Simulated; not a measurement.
**YClF₂: one molecule under many settings**

How do the results and run time of YClF₂ respond when the settings are drawn wide?

The runs use an electronic-structure code, Gaussian basis; the settings change from run to run.

## Step 1: The relaxed structure

An earlier PBE0-D4 in a triple-zeta def2 set relaxation fixed the geometry. Y takes a core potential in def2 sets; no spin-orbit term is included.

SMILES `[F][Y]([F])[Cl]`, 4 atoms, charge 0, spin multiplicity 1.

Atoms are counted from 1 here; the program's logs count them from 0.

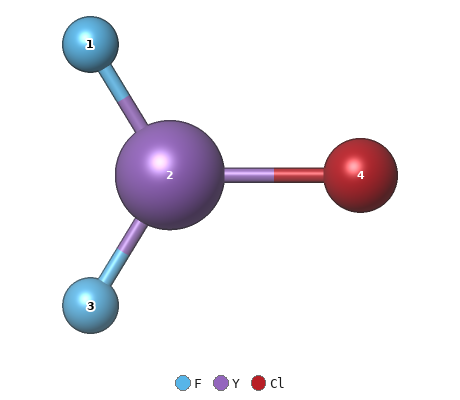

The geometry (fluorine blue, yttrium purple, chlorine red); atoms are numbered from 1 in the order of the file.

## Step 2: PBE-QIDH/def2-TZVPD

Options: atoms shaken by 0.08 Å, a grid of angular degree 23.

Input file in.yaml:

```yaml
crystal:
  periodic: [false, false, false]
  atoms:
    - {symbol: F, position_ang: [-1.252818, -1.041124, 1.170088]}
    - {symbol: Y, position_ang: [0.031655, -0.112707, -0.060205]}
    - {symbol: F, position_ang: [1.948401, -0.558054, 0.382723]}
    - {symbol: Cl, position_ang: [-0.472926, 1.561117, -1.777541]}
basis:
  gaussian: {orbitals: def2-TZVPD, final_grid: {core_spheres: 8, valence_spheres: 7, degree: 23}}
hamiltonian: {xc: {name: PBE-QIDH}}
output: {forces: true}
```

Command:

```console
dft run in.yaml --threads 4 --pin off --events-out ev --progress --plain --max-ram 10444MiB
```

The log of the run:

```text
Functional definition: PBE-QIDH
  name "PBE-QIDH"
  cite "Brémond, Sancho-García, Pérez-Jiménez & Adamo, J. Chem. Phys. 141, 031101 (2014) doi:10.1063/1.4890314"
  cite "Perdew, Burke & Ernzerhof, Phys. Rev. Lett. 77, 3865 (1996) doi:10.1103/PhysRevLett.77.3865"
  parameter a = 3^(-1/3)
  parameter c = 1/3
  exchange = (1 - a)*pbe_x + a*exact_x
  correlation = (1 - c)*pbe_c + c*(mp2_os + mp2_ss)
1139 factors; integrals over basis functions are off by at most 7.3e-4 eV
mean field evaluation 1: about -18980.7994 eV, gradient 5.5e1 eV
mean field evaluation 2: about -18980.8524 eV, gradient 5.5e1 eV
mean field evaluation 4: about -18985.8732 eV, gradient 2.5e0 eV
mean field evaluation 8: about -18985.9064 eV, gradient 1.6e-1 eV
mean field evaluation 16: about -18985.9066 eV, gradient 1.3e-4 eV
mean field -18985.90658452 eV, -697.7191978713 hartree, gradient 7.7e-6 eV, S^2 0.000000; 0 other end points of the search recorded, 0 dependent functions left out
7 core orbitals not correlated: weight in the atoms' cores, before any rotation towards them, 1.000 or more for the frozen orbitals, at most 0.000 for the correlated occupied ones
reference -18985.90660579 eV, -697.7191986531 hartree; 16, 16 occupied and 143, 143 virtual orbitals, 1139 factors
second order -28.44016317 eV of doubles, -0.00000000 eV of singles
the calculation of the forces begins
Total energy: -18995.38666018 eV, -698.0675842261 hartree
Atom 0 at    -1.252818    -1.041124     1.170088 Å, force     0.125337     0.268285    -0.342449 eV/Å
Atom 1 at     0.031655    -0.112707    -0.060205 Å, force     0.643211    -0.621423     0.727366 eV/Å
Atom 2 at     1.948401    -0.558054     0.382723 Å, force    -0.647764     0.203498    -0.231020 eV/Å
Atom 3 at    -0.472926     1.561117    -1.777541 Å, force    -0.120783     0.149639    -0.153897 eV/Å
Dipole moment:    -0.093694    -0.099733    -0.059322 e Å
```

Run time: 4.1 s. Hardware: 4 threads of Arm Neoverse V1, shared host; peak memory 0.54 GiB.

Largest force 1.153 eV/Å, dipole 0.72 D.

## Step 3: wPBEh/STO-3G

Set apart from the defaults: unrestricted orbitals.

Input file in.yaml:

```yaml
crystal:
  periodic: [false, false, false]
  atoms:
    - {symbol: F, position_ang: [-1.318062, -0.875811, 1.273588]}
    - {symbol: Y, position_ang: [0.040591, -0.080185, 0.069670]}
    - {symbol: F, position_ang: [1.938114, -0.555227, 0.389230]}
    - {symbol: Cl, position_ang: [-0.605143, 1.451023, -1.752788]}
basis:
  gaussian: {orbitals: STO-3G}
magnetization: {spin_polarized: true, initial_magnetization: 0}
hamiltonian: {xc: {name: wPBEh}}
output: {forces: true}
```

The command is unchanged.

The log of the run, shortened:

```text
Functional definition: wPBEh
  name "wPBEh"
  cite "Heyd, Scuseria & Ernzerhof, J. Chem. Phys. 118, 8207 (2003) doi:10.1063/1.1564060"
  cite "Krukau, Vydrov, Izmaylov & Scuseria, J. Chem. Phys. 125, 224106 (2006) doi:10.1063/1.2404663"
  cite "Heyd & Scuseria, J. Chem. Phys. 120, 7274 (2004) doi:10.1063/1.1668634"
  cite "Ernzerhof & Perdew, J. Chem. Phys. 109, 3313 (1998) doi:10.1063/1.476928"
  cite "Perdew, Burke & Ernzerhof, Phys. Rev. Lett. 77, 3865 (1996) doi:10.1103/PhysRevLett.77.3865"
  parent pbe
[...]
563 factors; integrals over basis functions are off by at most 8.4e-5 eV
69 factors; integrals over basis functions are off by at most 2.2e-7 eV
[...]
mean field -107506.04856858 eV, -3950.7744146783 hartree, gradient 4.8e-6 eV, S^2 0.000000; 0 other end points of the search recorded, 0 dependent functions left out
[...]
reference -107506.04860307 eV, -3950.7744159459 hartree; 37, 37 occupied and 9, 9 virtual orbitals, 563 factors
Total energy: -107506.04860307 eV, -3950.7744159459 hartree
Atom 0 at    -1.318062    -0.875811     1.273588 Å, force    -0.752476    -0.469094     0.702097 eV/Å
Atom 1 at     0.040591    -0.080185     0.069670 Å, force    -0.330892     0.781336    -0.935057 eV/Å
Atom 2 at     1.938114    -0.555227     0.389230 Å, force     1.073807    -0.289288     0.206089 eV/Å
Atom 3 at    -0.605143     1.451023    -1.752788 Å, force     0.009562    -0.022954     0.026871 eV/Å
Dipole moment:     0.120949    -0.289767     0.340269 e Å
```

Wall time 1.1 s (4 threads of Arm Neoverse V1, shared host).

Largest force 1.263 eV/Å, dipole 2.22 D, ⟨S²⟩ 0.000.

## Step 4: B3LYP/def2-TZVPD

This run has charge +1, multiplicity 2, D4 dispersion.

in.yaml: that of step 3 with these lines changed.

```diff
@@ -8,5 +8,6 @@
 basis:
-  gaussian: {orbitals: STO-3G}
-magnetization: {spin_polarized: true, initial_magnetization: 0}
-hamiltonian: {xc: {name: wPBEh}}
+  gaussian: {orbitals: def2-TZVPD}
+total_charge: 1
+magnetization: {spin_polarized: true, initial_magnetization: 1}
+hamiltonian: {xc: {name: B3LYP}, dispersion: d4}
 output: {forces: true}
```

Launched as before.

The log of the run, shortened:

```text
Functional definition: B3LYP
  name "B3LYP"
  cite "Stephens, Devlin, Chabalowski & Frisch, J. Phys. Chem. 98, 11623 (1994) doi:10.1021/j100096a001"
  cite "Becke, Phys. Rev. A 38, 3098 (1988) doi:10.1103/PhysRevA.38.3098"
  cite "Lee, Yang & Parr, Phys. Rev. B 37, 785 (1988) doi:10.1103/PhysRevB.37.785"
  cite "Vosko, Wilk & Nusair, Can. J. Phys. 58, 1200 (1980) doi:10.1139/p80-159"
[...]
1057 factors; their error is unknown
[...]
mean field -18998.72199577 eV, -698.1901555482 hartree, gradient 1.0e-5 eV, S^2 0.754118; 10 other end points of the search recorded, 0 dependent functions left out
[...]
reference -18998.72228760 eV, -698.1901662729 hartree; 23, 22 occupied and 143, 144 virtual orbitals, 1057 factors
Total energy: -18998.83975101 eV, -698.1944829733 hartree
Atom 0 at    -1.318062    -0.875811     1.273588 Å, force     0.336644     0.342965    -0.481519 eV/Å
Atom 1 at     0.040591    -0.080185     0.069670 Å, force     0.883123    -2.092098     2.493226 eV/Å
Atom 2 at     1.938114    -0.555227     0.389230 Å, force    -0.588513     0.251878    -0.230250 eV/Å
Atom 3 at    -0.605143     1.451023    -1.752788 Å, force    -0.631254     1.497255    -1.781456 eV/Å
Dipole moment:    -0.281432     0.662950    -0.795905 e Å
```

It took 19 s on 4 threads of Arm Neoverse V1, shared host; peak memory 0.64 GiB.

Largest force 3.372 eV/Å, ⟨S²⟩ 0.754.

## Step 5: wB97/def2-mTZVPP

Set apart from the defaults: multiplicity 3, atoms shaken by 0.08 Å, high accuracy.

Input file in.yaml:

```yaml
crystal:
  periodic: [false, false, false]
  atoms:
    - {symbol: F, position_ang: [-1.295375, -0.852607, 1.291433]}
    - {symbol: Y, position_ang: [0.028143, -0.143268, 0.182636]}
    - {symbol: F, position_ang: [1.946884, -0.417016, 0.274563]}
    - {symbol: Cl, position_ang: [-0.643200, 1.342937, -1.698758]}
basis:
  gaussian: {orbitals: def2-mTZVPP}
magnetization: {spin_polarized: true, initial_magnetization: 2}
hamiltonian: {xc: {name: wB97}}
accuracy: high
output: {forces: true}
```

The command is unchanged.

The log of the run, shortened:

```text
Functional definition: wB97
  name "wB97"
  cite "Chai & Head-Gordon, J. Chem. Phys. 128, 084106 (2008) doi:10.1063/1.2834918"
  cite "Becke, J. Chem. Phys. 107, 8554 (1997) doi:10.1063/1.475007"
[...]
  # The coefficients of nought are those of the uniform gas.
[...]
      + integral(e_c_pw_opposite_spin*poly(b97_u_opposite, 1, cos1, cos2, cos3, cos4))
2031 factors; integrals over basis functions are off by at most 4.0e-9 eV
641 factors; integrals over basis functions are off by at most 1.7e-9 eV
[...]
mean field -19001.87954354 eV, -698.3061932887 hartree, gradient 1.5e-8 eV, S^2 2.004356; 6 other end points of the search recorded, 0 dependent functions left out
[...]
reference -19001.87954373 eV, -698.3061932956 hartree; 24, 22 occupied and 84, 86 virtual orbitals, 2031 factors
Total energy: -19001.87954373 eV, -698.3061932956 hartree
Atom 0 at    -1.295375    -0.852607     1.291433 Å, force    -2.813081    -1.586462     2.456755 eV/Å
Atom 1 at     0.028143    -0.143268     0.182636 Å, force     1.612806     0.273899    -0.535143 eV/Å
Atom 2 at     1.946884    -0.417016     0.274563 Å, force     1.929942    -0.322714     0.151566 eV/Å
Atom 3 at    -0.643200     1.342937    -1.698758 Å, force    -0.729667     1.635276    -2.073177 eV/Å
Dipole moment:    -0.417732     0.658716    -0.822802 e Å
```

Run time: 64 s. Hardware: 4 threads of Arm Neoverse V1, shared host; peak memory 1.1 GiB.

Largest force 4.058 eV/Å, dipole 5.45 D, ⟨S²⟩ 2.004.

## Step 6: CAM-B3LYP/def2-TZVP

Input file in.yaml:

```yaml
crystal:
  periodic: [false, false, false]
  atoms:
    - {symbol: F, position_ang: [-1.318062, -0.875811, 1.273588]}
    - {symbol: Y, position_ang: [0.040591, -0.080185, 0.069670]}
    - {symbol: F, position_ang: [1.938114, -0.555227, 0.389230]}
    - {symbol: Cl, position_ang: [-0.605143, 1.451023, -1.752788]}
basis:
  gaussian: {orbitals: def2-TZVP}
hamiltonian: {xc: {name: CAM-B3LYP}}
output: {forces: true}
```

Launched as before.

The log of the run, shortened:

```text
Functional definition: CAM-B3LYP
  name "CAM-B3LYP"
  cite "Yanai, Tew & Handy, Chem. Phys. Lett. 393, 51 (2004) doi:10.1016/j.cplett.2004.06.011"
  cite "Iikura, Tsuneda, Yanai & Hirao, J. Chem. Phys. 115, 3540 (2001) doi:10.1063/1.1383587"
  cite "Becke, Phys. Rev. A 38, 3098 (1988) doi:10.1103/PhysRevA.38.3098"
  cite "Lee, Yang & Parr, Phys. Rev. B 37, 785 (1988) doi:10.1103/PhysRevB.37.785"
  cite "Vosko, Wilk & Nusair, Can. J. Phys. 58, 1200 (1980) doi:10.1139/p80-159"
[...]
  # Exact exchange under (alpha + beta erf(omega r))/r, Becke's under what is left of 1/r.
[...]
942 factors; their error is unknown
218 factors; integrals over basis functions are off by at most 3.0e-5 eV
[...]
mean field -19007.75109096 eV, -698.5219686762 hartree, gradient 6.8e-6 eV, S^2 0.000000; 0 other end points of the search recorded, 0 dependent functions left out
[...]
reference -19007.75123701 eV, -698.5219740436 hartree; 23, 23 occupied and 116, 116 virtual orbitals, 942 factors
Total energy: -19007.75123701 eV, -698.5219740436 hartree
Atom 0 at    -1.318062    -0.875811     1.273588 Å, force    -0.112462    -0.067973     0.101864 eV/Å
Atom 1 at     0.040591    -0.080185     0.069670 Å, force    -0.011691     0.027873    -0.032882 eV/Å
Atom 2 at     1.938114    -0.555227     0.389230 Å, force     0.158569    -0.041288     0.028253 eV/Å
Atom 3 at    -0.605143     1.451023    -1.752788 Å, force    -0.034417     0.081388    -0.097235 eV/Å
Dipole moment:     0.040084    -0.099345     0.111554 e Å
```

It took 1.6 s on 4 threads of Arm Neoverse V1, shared host.

Largest force 0.166 eV/Å, dipole 0.74 D.

## Step 7: BHLYP/def2-TZVPP

Set apart from the defaults: atoms shaken by 0.08 Å, high accuracy.

Input file in.yaml:

```yaml
crystal:
  periodic: [false, false, false]
  atoms:
    - {symbol: F, position_ang: [-1.157228, -0.877807, 1.292957]}
    - {symbol: Y, position_ang: [-0.034297, -0.168649, 0.076623]}
    - {symbol: F, position_ang: [1.985912, -0.504690, 0.378861]}
    - {symbol: Cl, position_ang: [-0.360138, 1.489704, -1.762798]}
basis:
  gaussian: {orbitals: def2-TZVPP}
hamiltonian: {xc: {name: BHLYP}}
accuracy: high
```

Launched as before.

The log of the run:

```text
Functional definition: BHLYP
  name "BHLYP"
  cite "Becke, J. Chem. Phys. 98, 1372 (1993) doi:10.1063/1.464304"
  cite "Becke, Phys. Rev. A 38, 3098 (1988) doi:10.1103/PhysRevA.38.3098"
  cite "Lee, Yang & Parr, Phys. Rev. B 37, 785 (1988) doi:10.1103/PhysRevB.37.785"
  parameter a = 0.5
  exchange = (1 - a)*b88_x + a*exact_x
  correlation = lyp_c
2454 factors; integrals over basis functions are off by at most 4.1e-9 eV
mean field evaluation 1: about -18999.1302 eV, gradient 6.0e1 eV
mean field evaluation 2: about -18992.1711 eV, gradient 9.4e1 eV
mean field evaluation 4: about -19004.7836 eV, gradient 2.7e0 eV
mean field evaluation 8: about -19004.9305 eV, gradient 5.1e-1 eV
mean field evaluation 16: about -19004.9310 eV, gradient 6.3e-5 eV
mean field -19004.93098689 eV, -698.4183317633 hartree, gradient 4.7e-8 eV, S^2 0.000000; 0 other end points of the search recorded, 0 dependent functions left out
reference -19004.93101556 eV, -698.4183328168 hartree; 23, 23 occupied and 137, 137 virtual orbitals, 2454 factors
Total energy: -19004.93101556 eV, -698.4183328168 hartree
```

Run time: 5.5 s. Hardware: 4 threads of Arm Neoverse V1, shared host; peak memory 0.63 GiB.

## Step 8: RPBE/def2-TZVPD

Set apart from the defaults: atoms shaken by 0.15 Å, a point charge of 2.00 e beside it, relativity set to none.

Input file in.yaml:

```yaml
crystal:
  periodic: [false, false, false]
  atoms:
    - {symbol: F, position_ang: [-1.042915, -0.852784, 1.339798]}
    - {symbol: Y, position_ang: [-0.159912, -0.078770, 0.179189]}
    - {symbol: F, position_ang: [1.990243, -0.664606, 0.330211]}
    - {symbol: Cl, position_ang: [-0.604069, 1.418441, -1.879770]}
basis:
  gaussian: {orbitals: def2-TZVPD, point_charges: [{charge: 2.00, position_ang: [5.300, 0.361, -0.866]}]}
hamiltonian: {xc: {name: RPBE}, pseudopotentials: {relativity: none}}
output: {forces: true}
```

Same command.

The log of the run, shortened:

```text
Functional definition: RPBE
  name "RPBE"
  cite "Hammer, Hansen & Nørskov, Phys. Rev. B 59, 7413 (1999) doi:10.1103/PhysRevB.59.7413"
  cite "Perdew, Burke & Ernzerhof, Phys. Rev. Lett. 77, 3865 (1996) doi:10.1103/PhysRevLett.77.3865"
[...]
1010 factors; their error is unknown
[...]
mean field -19007.47559559 eV, -698.5118444083 hartree, gradient 5.2e-5 eV, S^2 0.000000; 1 other end points of the search recorded, 0 dependent functions left out
[...]
reference -19007.47566428 eV, -698.5118469326 hartree; 23, 23 occupied and 143, 143 virtual orbitals, 1010 factors
Total energy: -19007.47566428 eV, -698.5118469326 hartree
Atom 0 at    -1.042915    -0.852784     1.339798 Å, force    -7.893576    -6.517183     9.818276 eV/Å
Atom 1 at    -0.159912    -0.078770     0.179189 Å, force     8.662467     6.489901   -10.260328 eV/Å
Atom 2 at     1.990243    -0.664606     0.330211 Å, force     0.100570     0.737958    -0.444603 eV/Å
Atom 3 at    -0.604069     1.418441    -1.879770 Å, force     0.058909    -0.384406     0.594957 eV/Å
Dipole moment:    -1.384515    -0.190258     0.688461 e Å
```

Run time: 1.8 s. Hardware: 4 threads of Arm Neoverse V1, shared host.

Largest force 14.914 eV/Å, dipole 7.48 D.

## Step 9: RPA/STO-3G

Set apart from the defaults: multiplicity 3, restricted open-shell orbitals.

Input file in.yaml:

```yaml
crystal:
  periodic: [false, false, false]
  atoms:
    - {symbol: F, position_ang: [-1.318062, -0.875811, 1.273588]}
    - {symbol: Y, position_ang: [0.040591, -0.080185, 0.069670]}
    - {symbol: F, position_ang: [1.938114, -0.555227, 0.389230]}
    - {symbol: Cl, position_ang: [-0.605143, 1.451023, -1.752788]}
basis:
  gaussian: {orbitals: STO-3G}
magnetization: {spin_polarized: false, initial_magnetization: 2}
hamiltonian: {xc: {name: HF}}
correlation: {method: rpa}
```

Launched as before.

The log of the run, shortened:

```text
Functional definition: HF
  name "HF"
  cite "Fock, Z. Phys. 61, 126 (1930) doi:10.1007/BF01340294"
  parent pbe
[...]
563 factors; integrals over basis functions are off by at most 8.4e-5 eV
[...]
mean field -107437.63950838 eV, -3948.2604280852 hartree, gradient 7.4e-6 eV, S^2 2.000000; 19 other end points of the search recorded, 0 dependent functions left out
[...]
21 core orbitals not correlated: weight in the atoms' cores, before any rotation towards them, 1.000 or more for the frozen orbitals, at most 0.000 for the correlated occupied ones
reference -107437.63950838 eV, -3948.2604280852 hartree; 17, 15 occupied and 8, 10 virtual orbitals, 563 factors
Total energy: -107440.66692327 eV, -3948.3716835304 hartree
```

It took 4.3 s on 4 threads of Arm Neoverse V1, shared host.

## Step 10: r2SCAN/def2-SVPD

Set apart from the defaults: D3(BJ) dispersion, the search for lower states set to off.

in.yaml: that of step 9 with these lines changed.

```diff
@@ -8,5 +8,5 @@
 basis:
-  gaussian: {orbitals: STO-3G}
-magnetization: {spin_polarized: false, initial_magnetization: 2}
-hamiltonian: {xc: {name: HF}}
-correlation: {method: rpa}
+  gaussian: {orbitals: def2-SVPD}
+hamiltonian: {xc: {name: r2SCAN}, dispersion: d3bj}
+scf: {lower_state_search: off}
+output: {forces: true}
```

The command is unchanged.

The log of the run, shortened:

```text
Warning: the engine holds no damping parameters fitted to this dispersion correction and functional, so the run takes those fitted to r2scan beside the three-body term, which d3bj leaves out (hamiltonian.dispersion, under Limitations)
Functional definition: r2SCAN
  name "r2SCAN"
  cite "Furness, Kaplan, Ning, Perdew & Sun, J. Phys. Chem. Lett. 11, 8208 (2020) doi:10.1021/acs.jpclett.0c02405"
  cite "Furness, Kaplan, Ning, Perdew & Sun, J. Phys. Chem. Lett. 11, 9248 (2020) doi:10.1021/acs.jpclett.0c03077"
  parent r2scan
[...]
941 factors; their error is unknown
[...]
mean field -18996.26104500 eV, -698.0997172756 hartree, gradient 2.6e-6 eV, S^2 0.000000; 0 other end points of the search recorded, 0 dependent functions left out
[...]
reference -18996.26106250 eV, -698.0997179188 hartree; 23, 23 occupied and 84, 84 virtual orbitals, 941 factors
Total energy: -18996.27783050 eV, -698.1003341313 hartree
Atom 0 at    -1.318062    -0.875811     1.273588 Å, force    -0.259333    -0.159490     0.239164 eV/Å
Atom 1 at     0.040591    -0.080185     0.069670 Å, force    -0.044996     0.105659    -0.127318 eV/Å
Atom 2 at     1.938114    -0.555227     0.389230 Å, force     0.368282    -0.097699     0.068707 eV/Å
Atom 3 at    -0.605143     1.451023    -1.752788 Å, force    -0.063952     0.151529    -0.180554 eV/Å
Dipole moment:     0.043055    -0.106254     0.119988 e Å
Checks for a lower state left out: stability, starts, cluster_reference, orbital_swaps, neighbouring_geometries, increment
```

Wall time 1.5 s (4 threads of Arm Neoverse V1, shared host).

Largest force 0.387 eV/Å, dipole 0.80 D.

## Step 11: The runs in one table

```tsv
level	charge	multiplicity	geometry	functions	energy (eV)	time
PBE-QIDH/def2-TZVPD	0	1	shaken	166	-18995.387	4.1 s
wPBEh/STO-3G	0	1	relaxed	46	-107506.049	1.1 s
B3LYP/def2-TZVPD	1	2	relaxed	166	-18998.840	19 s
wB97/def2-mTZVPP	0	3	shaken	108	-19001.880	64 s
CAM-B3LYP/def2-TZVP	0	1	relaxed	139	-19007.751	1.6 s
BHLYP/def2-TZVPP	0	1	shaken	160	-19004.931	5.5 s
RPBE/def2-TZVPD	0	1	shaken, point charge	166	-19007.476	1.8 s
RPA/STO-3G	0	3	relaxed	46	-107440.667	4.3 s
r2SCAN/def2-SVPD	0	1	relaxed	107	-18996.278	1.5 s
```

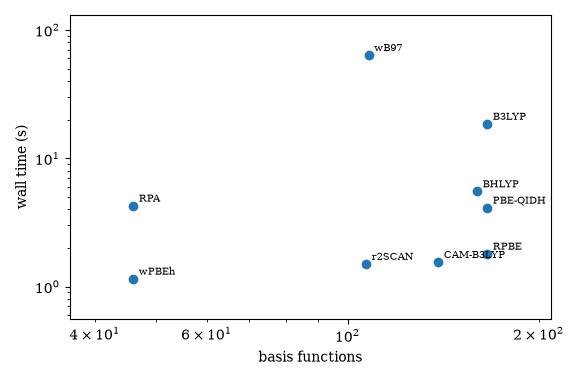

Wall time against the number of basis functions (shared host).

## Step 12: Results

| quantity | value |
| --- | --- |
| runs | 9 |
| quickest | wPBEh/STO-3G, 1.1 s |
| slowest | wB97/def2-mTZVPP, 64 s |
| spread of total energies, same state and geometry | 88509.8 eV |
| dipole, same state and geometry | 0.74 to 2.22 D |

**Reading.** wB97/def2-mTZVPP took 55 times as long as wPBEh/STO-3G. The jobs differ in tasks and options as well as level. Total energies at one charge and spin differ by 88510 eV between levels, so only differences within one level mean anything. At the PBE0-D4/def2-TZVP geometry and in the same state, runs without warnings or point charges leave forces up to 1.26 eV/Å (wPBEh/STO-3G). At that geometry and state the dipole changes by 199 % between the lowest and highest value.
